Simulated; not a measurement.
**Single-point calculation, with input and output: C**

C (P1, 4 atoms in the cell), computed with DFT r2SCAN, scalar-relativistic, plane waves, PAW, no spin polarisation.

The structure derives from an entry of the Crystallography Open Database. It belongs to a series of runs on one base structure; here: atom 1 (C) moved by (-0.300, +0.600) A along x and z. Figures and captions count atoms from 1; the log counts them from 0 in places.

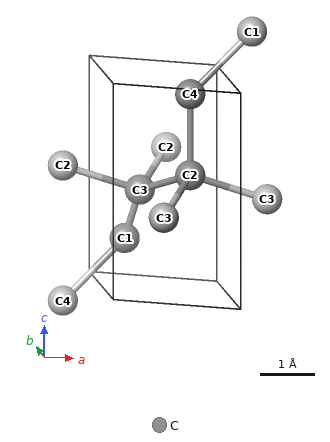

**Figure 1.** The input geometry (ball-and-stick view of the cell of the calculation, seen slightly off an axis; neighbours outside the cell are drawn fainter; atoms are numbered from 1 in the order of the input). Near neighbours in the crystal (not all of them lie inside the picture): C has 2 C at 0.99 to 1.64 Å; C has 4 C at 0.99 to 1.54 Å.

## Key numbers

```json
{"quantity": "outcome", "value": "converged"}
{"quantity": "space group (tolerance 0.01 Å)", "value": "P1 (1)"}
{"quantity": "electrons treated", "value": "16"}
{"quantity": "free energy", "value": "−991.4592 eV"}
{"quantity": "Fermi energy", "value": "14.628 eV"}
{"quantity": "gap on the k-point mesh", "value": "none (metallic)"}
{"quantity": "pressure", "value": "142.26 GPa"}
{"quantity": "largest force (length of the vector)", "value": "68.300 eV/Å"}
{"quantity": "hardware", "value": "1 thread of Intel Xeon @ 2.50GHz (Skylake/Cascade Lake), 32 GiB of memory available, shared host"}
{"quantity": "wall time", "value": "30 s"}
{"quantity": "peak memory", "value": "0.52 GiB"}
```

## The input
```yaml
crystal:
  lattice:
    - [2.5220988435, 0.0, 0.0]
    - [-1.2610494217, 2.1842016693, 0.0]
    - [0.0, 0.0, 4.1186]
  atoms:
    - { symbol: C, position: [0.2143847835, 0.6666666667, 0.2081805711] }
    - { symbol: C, position: [0.6666666667, 0.3333333333, 0.5625] }
    - { symbol: C, position: [0.3333333333, 0.6666666667, 0.4375] }
    - { symbol: C, position: [0.6666666667, 0.3333333333, 0.9375] }
basis:
  ecutwfc: 500
kpoints:
  mp_grid: { grid: [12, 12, 6] }
hamiltonian:
  xc: r2scan
scf:
  occupations: { method: gaussian, width: 0.05 }
output:
  forces: true
  stress: true
  eigenvalues: true
  write_density: true
  write_potential: true
  elf: true
  volumetric_format: npy
```

Launch command:
```bash
dft run input.yaml --threads 1 --pin off --max-ram 2560MiB --backend cpu --events-out ev --progress --plain --runs-dir out
```

## What the program printed
```
Engine: dft, x86_64-unknown-linux-gnu
Pseudopotentials: kind: paw
Pseudopotential: C, paw, valence charge 4, recommended cutoff 500 eV (meta_gga), C.paw
Functional definition: r2SCAN
  parameter k0 = 0.174
  parameter k1 = 0.065
  parameter a1 = 4.9479
  exchange = r2scan_x(k0 = k0, k1 = k1, a1 = a1)
  correlation = r2scan_c
Crystal: 4 atoms, lattice volume = 22.688 Å³
Basis set: ecut = 500 eV, 573 PW (Γ), exchange–correlation on 80×80×128 points (64 copies of the dense FFT grid, shifted against one another)
Bands: 12, of which v1, the nominal top of the filled ones, is band 8 counted from 1 (7 counted from 0)
Symmetry: 1 space group operations
Space group: P1 (ITA 1), of the structure as read, at distance tolerance 2.8e-5 Å
k-points: 436 of 864 (time reversal used)
Non-local potential: C, projectors of the file, l = 0: 2, l = 1: 2, l = 2: 1
PAW form: soft (Blöchl's): semilocal exchange-correlation on the pseudo side does not see the compensation charge
PAW frozen core: C, regenerated for the run's functional (the file was generated under x = pbe(κ = 0.804, μ = 0.2195149727645171), c = pbe(β = 0.06672455060314922))
PAW one-centre angular grid: C, 302 points (default); XC on 239 of its mesh's 2573 points in the sphere
Initial density: superposition of atomic densities (neutral atoms: chi_scale 0, normalization atom), corrected by the library's trained network
Initial wavefunctions: pseudopotential atomic-orbital guess
Functional: x = r2scan, c = r2scan; τ floored in thin density (d = 2e-4 eV/Å³)
SCF iter   1: F=—  HF=-991.456690 eV  |F-HF|=—  |Δ(HF+E_count)|=         —  Δρ=3.02e-2  dr2=3.13e-1  dr2_τ=1.48e0  ethr=1.77e-3  ⟨swp⟩=6.5  Hψ=33509  notcnv=0
preconditioner: auto → none  [metal: Δε(μ)=0.014 eV  Ē_g=15.982 eV  σ=0.050 eV  W_gap=0.16  n_scr=2 (ndim 8)  ℏωp=31.2 eV  f_vac=0.000  D(μ)=0.34/eV (n_scr^D=2)  sad-step TF]
SCF iter   2: F=—  HF=-991.469311 eV  |F-HF|=—  |Δ(HF+E_count)|=   1.26e-2  Δρ=1.66e-2  dr2=5.95e-2  dr2_τ=7.01e-3  ethr=1.77e-3  ⟨swp⟩=2.0  Hψ=10424  notcnv=0  defer=21
SCF iter   3: F=—  HF=-991.461967 eV  |F-HF|=—  |Δ(HF+E_count)|=   7.34e-3  Δρ=7.52e-3  dr2=1.83e-2  dr2_τ=2.29e-3  ethr=3.72e-4  ⟨swp⟩=2.2  Hψ=9686  notcnv=0  defer=21
SCF iter   4: F=—  HF=-991.459247 eV  |F-HF|=—  |Δ(HF+E_count)|=   2.72e-3  Δρ=2.22e-3  dr2=1.12e-3  dr2_τ=1.34e-4  ethr=1.14e-4  ⟨swp⟩=2.2  Hψ=8491  notcnv=0  defer=21
SCF iter   5: F=—  HF=-991.459132 eV  |F-HF|=—  |Δ(HF+E_count)|=   1.14e-4  Δρ=8.59e-4  dr2=1.08e-4  dr2_τ=1.28e-5  ethr=6.98e-6  ⟨swp⟩=2.2  Hψ=7677  notcnv=0  defer=21
SCF iter   6: F=—  HF=-991.459153 eV  |F-HF|=—  |Δ(HF+E_count)|=   2.09e-5  Δρ=2.08e-4  dr2=5.88e-6  dr2_τ=9.30e-7  ethr=6.73e-7  ⟨swp⟩=2.9  Hψ=8568  notcnv=0  defer=21
SCF iter   7: F=—  HF=-991.459155 eV  |F-HF|=—  |Δ(HF+E_count)|=   1.58e-6  Δρ=5.52e-5  dr2=3.14e-7  dr2_τ=4.02e-8  ethr=3.68e-8  ⟨swp⟩=2.3  Hψ=7972  notcnv=0  defer=21
SCF iter   8: F=-991.459155 eV  HF=-991.459155 eV  |F-HF|=6.54e-9  |Δ(HF+E_count)|=   5.66e-8  Δρ=1.47e-5  dr2=1.72e-8  dr2_τ=2.49e-9  ethr=6.25e-10  ⟨swp⟩=10.6  Hψ=39140  notcnv=0
SCF 1 converged in 8 iterations: F = -991.459155 eV  dr2 = 1.72e-8
  greatest PAW one-centre occupation: 0.800 electrons in one spin orbital (limit 2), on the C atom at site 2 (counted from 0), in its partial waves of l = 1
```

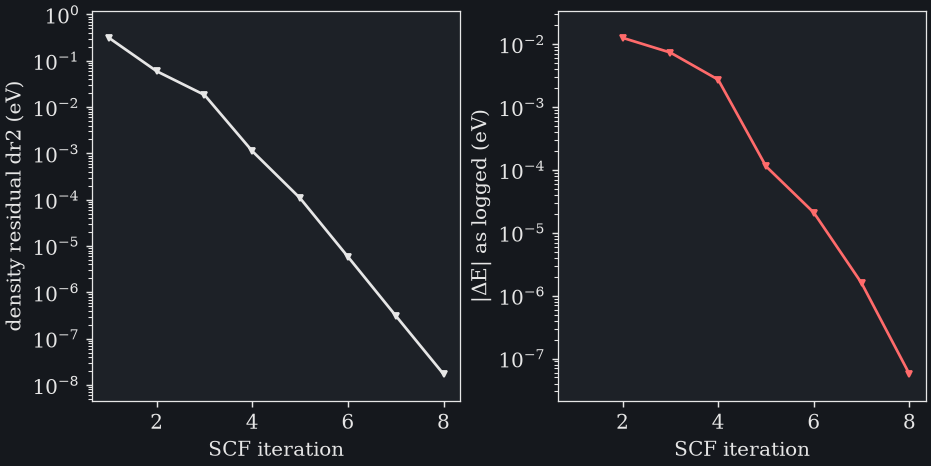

**Figure 2.** Convergence of the self-consistent field: density residual dr2 and size of the energy change against the SCF iteration. The residual falls at every step.

```
SCF converged after 8 iterations
Free energy (F): -991.459155 eV
Harris-Foulkes:  -991.459155 eV  (|F-HF|=6.54e-9)
Internal energy: -991.458739 eV  (E = F + TS)
E sigma→0 (E₀):  -991.458947 eV
Entropy (-TS):   -0.000416 eV (-0.104 meV/atom)
Fermi energy:    14.628115 eV
--- Per-component energies (eV) ---
  E_band       = 51.870829
  E_kinetic    = 384.583883
  E_local      = -334.535478  (includes V_loc(G=0)·N_el)
  E_nonlocal   = 117.925882
  E_hartree    = 83.514049
  E_xc         = -193.339152
  E_vxc        = -267.917672  (∫ρ·V_xc dr)
  E_paw        = -405.917019  (= ΣΔE_a)
  E_vpaw       = -29.850419  (= ΣTr[D̂ρ^β])
  E_aug_tail   = 0.000019  (compensation charges beyond the density's cutoff)
  E_vtau       = 14.637110  (kinetic-family band-sum trace: ∫τ·v_τ [+ j·A + Jᵃ·Aᵃ] dr)
  E_ewald      = -643.591828
  E_core_change = -0.099095  (= ΣΔE_core)
  E_smearing   = -0.000416  (= −TS)
  E_closure    = -0.000000  (closes the sum)
  Σ components = -991.459155   (vs F -991.459155, Δ=0.00e0)
--- Forces (eV/Å), atoms counted from 1 ---
  atom   1  C    -15.95483491    -0.42065257   -66.40929758
  atom   2  C      1.24083994     0.17783696     9.40316911
  atom   3  C     13.99137567     0.39295181    52.70784402
  atom   4  C      0.72264868    -0.15015667     4.29834869
  max |Σ_I F_I| component: 6.42e-5 eV/Å
--- Stress (GPa, compression-positive) ---
       72.820979      -7.985370      96.702506
       -7.985369      27.737302       2.720520
       96.702509       2.720522     326.229065
  P = ⅓ Tr σ = 142.2624 GPa (1422.624 kbar)
--- Band table (eV; the first three rows and the last of 436) ---
  k-point 0: bands = ["-11.2439", "-3.0025", "-1.8287", "7.2251", "7.8741", "8.5009", "14.2819", "16.5625", "16.6789", "18.3914", "19.9546", "21.9751"]
  k-point 1: bands = ["-11.1663", "-4.1692", "-0.3911", "7.2758", "7.6971", "8.4364", "14.2674", "15.2517", "17.9271", "18.2339", "19.4260", "22.2797"]
  k-point 2: bands = ["-10.9951", "-5.2942", "1.4447", "7.0090", "7.4411", "8.3888", "14.1646", "14.2429", "17.7744", "18.5277", "19.2853", "22.5275"]
  k-point 435: bands = ["-7.0817", "-2.4599", "-0.7717", "2.3741", "4.7906", "5.7048", "9.6008", "11.8162", "15.2957", "18.4886", "18.7757", "22.0014"]
```

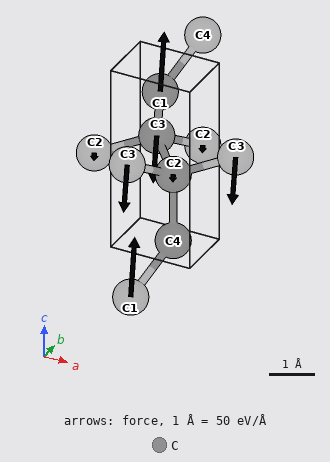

**Figure 3.** Forces on the atoms as black arrows (ball-and-stick view of the cell of the calculation, set on other vectors, seen slightly off an axis; neighbours outside the cell are drawn fainter; atoms are numbered from 1 in the order of the input); the smallest are left out. The largest act on C1 (68.30 eV/Å); C3 (54.53 eV/Å). The geometry is not a stationary point of this energy.

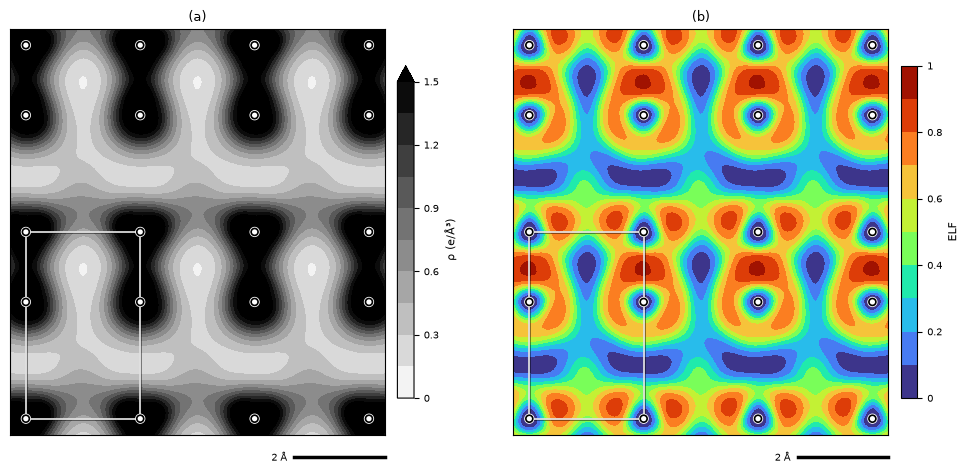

**Figure 4.** (a) valence charge density (pseudo); (b) ELF on the (010) plane of the conventional cell. Circles mark the nuclei in the plane (C). Atoms in the plane: C. Away from the nuclei the density in this plane falls to 0.14 e/Å³ at its lowest. Core electrons are frozen (PAW), so the fields are smoothed inside the atomic spheres.
